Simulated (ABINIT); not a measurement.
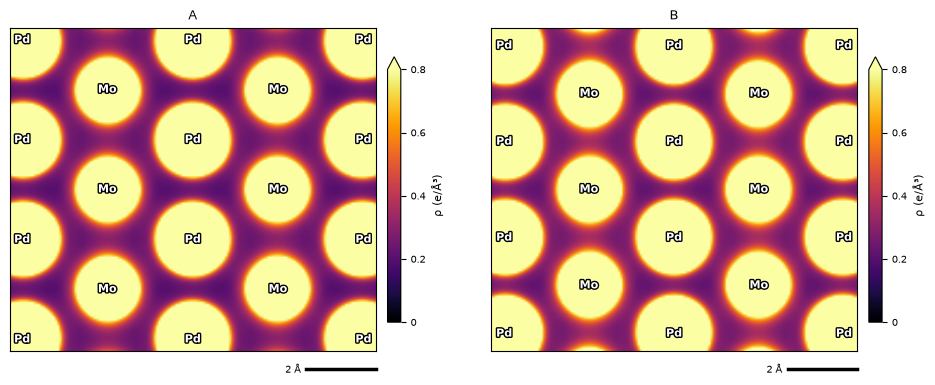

MoPd. The valence pseudo-density of two cells that differ in size and shape, on the (011) plane of each (indices in the axes of the calculation cell), at one length scale and on one colour scale: A has 16.8 Å³ an atom and B 15.5.

Space group R-3m; a structure from a database of computed crystals, not necessarily the ambient phase.

These are results of Kohn-Sham DFT of a periodic cell, PBE, JTH PAW PBE v2.0 (ABINIT 10.8.3), not measurements.

The larger cell:

```
Pd Mo
1.0
     1.44317    0.83322    4.64477
    -1.44317    0.83322    4.64477
     0.00000   -1.66643    4.64477
Pd Mo
1 1
Cartesian
  0.0000 0.0000 6.9672
  0.0000 0.0000 0.0000
```

The smaller cell: a = 4.913 Å, b = 4.913 Å, c = 4.913 Å, α = 32.81°, β = 32.81°, γ = 32.81°.

Question: What does the compression do to the bonding and the properties?

Answer: From the larger cell to the smaller, Mo–Pd goes from 2.86 to 2.82 Å, and the density at its midpoint from 0.27 to 0.29 e/Å³; Mo–Mo goes from 2.89 to 2.78 Å, and the density at its midpoint from 0.3 to 0.36 e/Å³; Pd–Pd goes from 2.89 to 2.78 Å, and the density at its midpoint from 0.24 to 0.3 e/Å³; the pressure goes from −15 to −1.8 GPa.

Time and hardware: of two timed runs behind this (PBE single point; inputs of 2 atoms), the shorter needed 3.7 min of wall time and the longer 3.8 min, on one thread of Arm Neoverse V2. Launch command: `abinit run.abi > log 2>&1`. The hosts were shared with other jobs, which can slow a run.
